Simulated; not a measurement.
## ZnO (P6_3mc):Mg_i (void), thermodynamic levels from a 72-atom cell

Wanted: the transition levels of a interstitial in ZnO (P6_3mc), from a cell of 72 host atoms with 1 Mg put in.

Calculated with an electronic-structure code; place-levels on r2SCAN runs: charge-transition levels and formation energies with image-charge correction and potential alignment at the atomic sites; PAW set soft_1.

Experimental background.

For ZnO, wurtzite (bulk crystal), “Band structure of ZnO from resonant x-ray emission spectroscopy” (2008, arxiv:0805.4641) quotes earlier work: band gap (fundamental direct gap at Gamma, experimental literature value) 3.4 eV [Rounded literature value quoted in passing for comparison with theory; sample, method and …].

## 1. Starting point

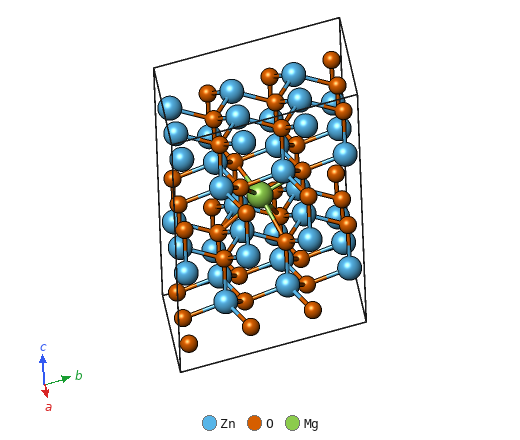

Start, viewed slightly off an axis; zinc blue, oxygen orange, magnesium green. Bonds to atoms that aren't drawn are left out.

The cell holds 73 atoms: 36 Zn, 36 O and 1 Mg. Cell: a = 9.705 Å, b = 9.705 Å, c = 10.424 Å, α = 90.0°, β = 90.0°, γ = 120.0°. It derives from ZnO (space group P6_3mc). Nearest the centre at fractional (0.667, 0.667, 0.095): Mg73 at 0.00 Å, O68 at 2.11 Å, O60 at 2.11 Å, Zn66 at 2.11 Å, O36 at 2.11 Å, Zn58 at 2.11 Å, Zn34 at 2.11 Å, Zn65 at 2.47 Å.

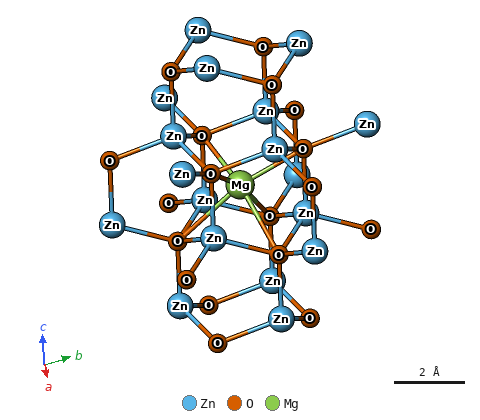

The atoms within 5 Å of the centre.

Structure file:

```xyz
73
Lattice="9.7047 0.0000 0.0000 -4.8523 8.4045 0.0000 0.0000 0.0000 10.4244" Properties=species:S:1:pos:R:3 pbc="T T T"
Zn    1.6174    0.9338    2.6083
Zn    0.0000    1.8677    0.0022
O     1.6174    0.9338    4.5862
O     0.0000    1.8677    1.9801
Zn    1.6174    0.9338    7.8205
Zn    0.0000    1.8677    5.2144
O     1.6174    0.9338    9.7984
O     0.0000    1.8677    7.1923
Zn    0.0000    3.7353    2.6083
Zn   -1.6174    4.6692    0.0022
O     0.0000    3.7353    4.5862
O    -1.6174    4.6692    1.9801
Zn    0.0000    3.7353    7.8205
Zn   -1.6174    4.6692    5.2144
O     0.0000    3.7353    9.7984
O    -1.6174    4.6692    7.1923
Zn   -1.6174    6.5368    2.6083
Zn   -3.2349    7.4707    0.0022
O    -1.6174    6.5368    4.5862
O    -3.2349    7.4707    1.9801
Zn   -1.6174    6.5368    7.8205
Zn   -3.2349    7.4707    5.2144
O    -1.6174    6.5368    9.7984
O    -3.2349    7.4707    7.1923
Zn    4.8523    0.9338    2.6083
Zn    3.2349    1.8677    0.0022
O     4.8523    0.9338    4.5862
O     3.2349    1.8677    1.9801
Zn    4.8523    0.9338    7.8205
Zn    3.2349    1.8677    5.2144
O     4.8523    0.9338    9.7984
O     3.2349    1.8677    7.1923
Zn    3.2349    3.7353    2.6083
Zn    1.6174    4.6692    0.0022
O     3.2349    3.7353    4.5862
O     1.6174    4.6692    1.9801
Zn    3.2349    3.7353    7.8205
Zn    1.6174    4.6692    5.2144
O     3.2349    3.7353    9.7984
O     1.6174    4.6692    7.1923
Zn    1.6174    6.5368    2.6083
Zn    0.0000    7.4707    0.0022
O     1.6174    6.5368    4.5862
O     0.0000    7.4707    1.9801
Zn    1.6174    6.5368    7.8205
Zn    0.0000    7.4707    5.2144
O     1.6174    6.5368    9.7984
O     0.0000    7.4707    7.1923
Zn    8.0872    0.9338    2.6083
Zn    6.4698    1.8677    0.0022
O     8.0872    0.9338    4.5862
O     6.4698    1.8677    1.9801
Zn    8.0872    0.9338    7.8205
Zn    6.4698    1.8677    5.2144
O     8.0872    0.9338    9.7984
O     6.4698    1.8677    7.1923
Zn    6.4698    3.7353    2.6083
Zn    4.8523    4.6692    0.0022
O     6.4698    3.7353    4.5862
O     4.8523    4.6692    1.9801
Zn    6.4698    3.7353    7.8205
Zn    4.8523    4.6692    5.2144
O     6.4698    3.7353    9.7984
O     4.8523    4.6692    7.1923
Zn    4.8523    6.5368    2.6083
Zn    3.2349    7.4707    0.0022
O     4.8523    6.5368    4.5862
O     3.2349    7.4707    1.9801
Zn    4.8523    6.5368    7.8205
Zn    3.2349    7.4707    5.2144
O     4.8523    6.5368    9.7984
O     3.2349    7.4707    7.1923
Mg    3.2349    5.6030    0.9911
```

The host's dielectric constants go in as inputs: (5.30, 5.30, 5.34) for the electrons alone, (10.07, 10.07, 10.93) with the ions, from a response run on this crystal (DFPT, PBEsol) at that run's own cell.

The cell's shortest repeat is 9.7 Å.

## 2. What was run first

A transition level is the Fermi level at which two charge states cost the same, so each charge needs its own total energy, at its own relaxed structure.

Random displacements of about 0.05 Å break the site symmetry at the start, so that the relaxation can reach a distorted minimum if there is one. Forces are taken at one point at (¼, ¼, ¼). The cell holds 1 electron fewer than the neutral one, with a uniform background that keeps it neutral on the whole. The electron count is odd, so at least one spin is unpaired; this run locks the moment at 1 μB.

The sampling was tested on the host first: at the k-points planned (1x1x1 shifted 0.25 0.25 0.25) its energy lies -0.008 eV an atom from the dense-mesh value, under the bound of 0.02 eV set for this test; that bounds the host's error, not the defect's.

One state's input; the others differ in charge, spin, start and seed, and in occupations where the table says so.

qp1_M1.relax/input.yaml reads:

```yaml
crystal:
  lattice:
    - [3.23489549, 0.0, 0.0]
    - [-1.61744775, 2.80150168, 0.0]
    - [0.0, 0.0, 5.2122085]
  atoms:
    - { symbol: Zn, position: [0.66666667, 0.33333333, 0.50041752] }
    - { symbol: Zn, position: [0.33333333, 0.66666667, 0.00041752] }
    - { symbol: O, position: [0.66666667, 0.33333333, 0.87989248] }
    - { symbol: O, position: [0.33333333, 0.66666667, 0.37989248] }
  supercell: [3, 3, 2]
  defects:
    - { interstitial: { symbol: Mg, position: [0.666667, 0.666667, 0.095078] } }
total_charge: 1
basis:
  ecutwfc: 500
  xc_grid: 2
hamiltonian:
  xc: r2scan
  pseudopotentials: { kind: paw, paw: { folder: soft_1 } }
kpoints:
  mp_grid: { grid: [1, 1, 1], shift: [0.25, 0.25, 0.25] }
magnetization:
  spin_polarized: true
  initial_magnetization: 1
  spin_locking: { lock_magnetization: hard }
scf:
  occupations: { method: fixed }
  max_iter: 80
output:
  forces: true
  charged_corrections: { epsilon: [5.3, 5.3, 5.34], static_epsilon: [10.07, 10.07, 10.93] }
relax:
  f_tol: 0.02
  max_steps: 80
  random_displacement: { amplitude: 0.05, seed: 832 }
checkpoint:
  write: "../qp1_M1.relax.run"
  compress: false
  write_wavefunctions: true
  write_every: 100000
```

Started as:

```console
$ dft run input.yaml --threads 4 --pin off --max-ram 15073MiB --backend cpu --events-out ev --progress --plain --runs-dir out
```

The relaxed structure is kept and the sampling changed to a 2×2×2 shifted mesh.

The run of this state that the levels use, under r2SCAN:

qp1_M1.point/input.yaml reads:

```yaml
crystal:
  checkpoint: "../qp1_M1.relax.run"
  host: checkpoint
total_charge: 1
basis:
  ecutwfc: 500
  xc_grid: 2
hamiltonian:
  xc: r2scan
  pseudopotentials: { kind: paw, paw: { folder: soft_1 } }
kpoints:
  mp_grid: { grid: [2, 2, 2], shift: [0.5, 0.5, 0.5] }
magnetization:
  spin_polarized: true
  initial_magnetization: 1
  spin_locking: { lock_magnetization: hard }
scf:
  occupations: { method: fermi_dirac, width: 0.01 }
  max_iter: 80
output:
  forces: true
  eigenvalues: true
  charged_corrections:
    epsilon: [5.3, 5.3, 5.34]
    static_epsilon: [10.07, 10.07, 10.93]
    defect_position: [0.666667, 0.666667, 0.095078]
  eigenstates: { localisation: true }
  populations: true
  efg: {}
checkpoint:
  read: "../qp1_M1.relax.run"
  write: "../qp1_M1.point.run"
  compress: false
  write_wavefunctions: false
  write_every: 100000
```

Relaxations under r2SCAN at one point at (¼, ¼, ¼); times on 4 threads of Arm Neoverse V2, shared host:

| charge | moment (μB) | occupations | outcome | steps | largest displacement against the far atoms (Å) | time |
| --- | --- | --- | --- | --- | --- | --- |
| 0 | 0 | fixed | converged | 7 | 0.34 | 3.3 min |
| +1 | 1 | fixed | converged | 6 | 0.33 | 6.6 min |
| +2 | 0 | fixed | converged | 6 | 0.33 | 3.1 min |
| 0 | 2 | fixed | converged | 7 | 0.35 | 7.7 min |

Single points under r2SCAN at a 2×2×2 shifted mesh; times on 4 threads of Arm Neoverse V2, shared host:

| charge | moment (μB) | occupations | outcome | time |
| --- | --- | --- | --- | --- |
| 0 | 0 | fermi-dirac | converged | 2.6 min |
| +1 | 1 | fermi-dirac | converged | 6.4 min |
| +2 | 0 | fermi-dirac | converged | 2.9 min |
| 0 | 2 | fermi-dirac | converged | 8.9 min |

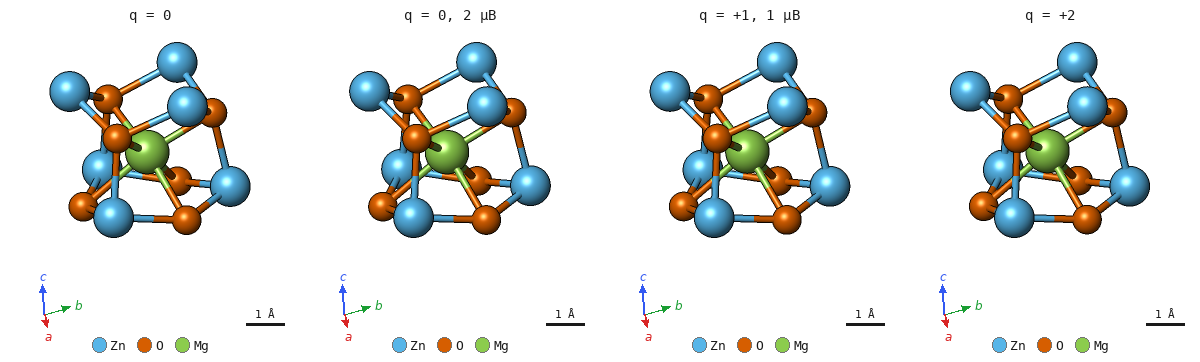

The structures near the centre after relaxation with r2SCAN, by charge.

Distances (Å) from Mg73 to the nearest atoms after relaxation with r2SCAN:

| charge | moment (μB) | 1. | 2. | 3. | 4. | 5. | 6. |
| --- | --- | --- | --- | --- | --- | --- | --- |
| 0 | 0 | O 2.02 | O 2.02 | O 2.02 | O 2.25 | O 2.25 | O 2.25 |
| 0 | 2 | O 2.02 | O 2.02 | O 2.03 | O 2.25 | O 2.25 | O 2.25 |
| +1 | 1 | O 2.01 | O 2.01 | O 2.02 | O 2.25 | O 2.26 | O 2.26 |
| +2 | 0 | O 2.01 | O 2.02 | O 2.02 | O 2.26 | O 2.26 | O 2.27 |

## 3. place-levels, r2SCAN

A charged cell interacts with its images and the background, and its potential has another zero than the host's. place-levels removes the first by a point-charge model, screened by the static dielectric constant since the ions have relaxed around the charge, and the second by comparing potentials at atoms far from the defect.

The host is a run of the defect-free crystal in the same cutoffs, grids and k-points, so that basis and sampling errors cancel in part in the differences. The host is run in a cell of 4 atoms on a matching mesh. Its band edges are searched through the zone by a band path, so the gap is smaller than, or equal to, that on the mesh. Chemical potentials are energies per atom of Mg (hcp), run with the same functional and cutoff.

levels.point.yaml reads:

```yaml
host:
  run: host.point.run
states: [q0.point.run, qp1_M1.point.run, qp2.point.run, q0_M2.point.run]
geometry_from:
  q0.point.run: q0.relax.run
  qp1_M1.point.run: qp1_M1.relax.run
  qp2.point.run: qp2.relax.run
  q0_M2.point.run: q0_M2.relax.run
  host.point.run: host.relax.run
chemical_potentials:
  Mg:
    energy: -1926.407918
    dataset: "<sha256 of the dataset>"
epsilon: [5.3, 5.3, 5.34]
static_epsilon: [10.07, 10.07, 10.93]
vertical:
  - { from: qp1_M1.point.run, to: qp1_M1.point_neutral.run }
  - { from: qp2.point.run, to: qp2.point_neutral.run }
```

Started as:

```console
$ dft place-levels levels.point.yaml -- --threads 4 --pin off --max-ram 15073MiB
```

Numbers of over 12 decimals in the logs are rounded to 6 here.

Log:

```text
[... repeated set-up lines and file paths are left out, and long positions are rounded to six places ...]
(+2/+1) 1.256 eV above the valence edge (+1.706 eV without the band-filling correction), in the conduction band
(+1/0) 1.258 eV above the valence edge (+1.973 eV without the band-filling correction), in the conduction band
formation energy of charge +2: -2.505 eV with the Fermi level at the valence edge
formation energy of charge +1: -1.250 eV with the Fermi level at the valence edge
formation energy of charge 0: +0.009 eV with the Fermi level at the valence edge
vertical +1 to 0: no energy, since no alignment is typed
  the change from vertical[0].from (qp1_M1.point.run) to vertical[0].to (qp1_M1.point_neutral.run): by its potential at epsilon [5.3, 5.3, 5.34] it stands at 0.749 0.583 0.062, with an rms radius of about 6.4 Å (3.7 3.6 3.8 Å across the planes of the cell's [...]
vertical +2 to 0: no energy, since no alignment is typed
  the change from vertical[1].from (qp2.point.run) to vertical[1].to (qp2.point_neutral.run): by its potential at epsilon [5.3, 5.3, 5.34] it stands at 0.739 0.595 0.056, with an rms radius of about 6.4 Å (3.6 3.6 3.8 Å across the planes of the cell's [...]
  edges by r2scan, gap 1.235 eV; the host is sampled to repeats of 19.41 Å
  the defect's cells are sampled to repeats of 19.41 Å, like sampling
  charge +2: -142160.3262 eV with its correction of +1.185 eV, at epsilon [10.07, 10.07, 10.93], aligned at sites: +0.1739 eV, mean over 36 atomic sites at or beyond 4.85 Å from the defect at [0.6667, 0.6667, 0.0951], with -0.000000 for the charge's moments [...]
  charge +1: -142151.7022 eV with its correction of +0.460 eV, at epsilon [10.07, 10.07, 10.93], aligned at sites: +0.2503 eV, mean over 36 atomic sites at or beyond 4.85 Å from the defect at [0.6667, 0.6667, 0.0951], with +0.000000 for the charge's moments [...]
  charge 0: +0.000 eV for its dipole among its images, +0.000 omitted
  charge 0: states[3] (q0_M2.point.run) stands 1.056 eV higher, with a moment of 2.00 μB against 0.00
  of states[2] (qp2.point.run): it parts from the run at its places by a charge that spreads by about 3.6 Å along one vector (1.5 Å or more is wide), by its potential at epsilon [5.3, 5.3, 5.34], taken for that of held ions (one typed too small widens it), [...]
  of states[1] (qp1_M1.point.run): it parts from the run at its places by a charge that spreads by about 3.7 Å along one vector (1.5 Å or more is wide), by its potential at epsilon [5.3, 5.3, 5.34], taken for that of held ions (one typed too small widens it), [...]
  of states[0] (q0.point.run): a band-filling correction moves a carrier to the host's band edge, which changes its energy by -1.165 eV; [...]
  of states[3] (q0_M2.point.run): its alignment with the host at atomic sites is doubtful: the mean over the far sites moves by -0.1127 eV from their farther parts to their nearer, more than 0.05 eV. [...]
  of vertical[0].from (qp1_M1.point.run): its displacements don't fall off away from the defect: farther atoms stand 0.058 Å off the host's places. [...]
  of vertical[0].to (qp1_M1.point_neutral.run): its displacements don't fall off away from the defect: farther atoms stand 0.058 Å off the host's places. [...]
  of vertical[1].from (qp2.point.run): its displacements don't fall off away from the defect: farther atoms stand 0.057 Å off the host's places. [...]
  of vertical[1].to (qp2.point_neutral.run): its displacements don't fall off away from the defect: farther atoms stand 0.057 Å off the host's places. [...]
```

The job ended after 0.36 s (4 threads of Arm Neoverse V2, shared host).

(Part 1 of 2 ends here.)

[Logs are printed without paths, hosts, clocks, repeated set-up lines and the standing remarks that a program may print on its own settings, such as how far it seeks lower states.]

[Hosts, paths, dates, database ids (printed as entryN), source tags and the programs' standing remarks are cut or masked in the printed files.]

[Where a table of states has a column of steps, it counts the stored structures, which are thinned; the runs took as many ionic steps or more.]

[A defect's name tells the site on which it was built; relaxed atoms can leave that site.]

[For some hosts the program warned that the k-mesh of the response run may be too coarse for force constants and the static dielectric constant; such warnings are not shown here.]
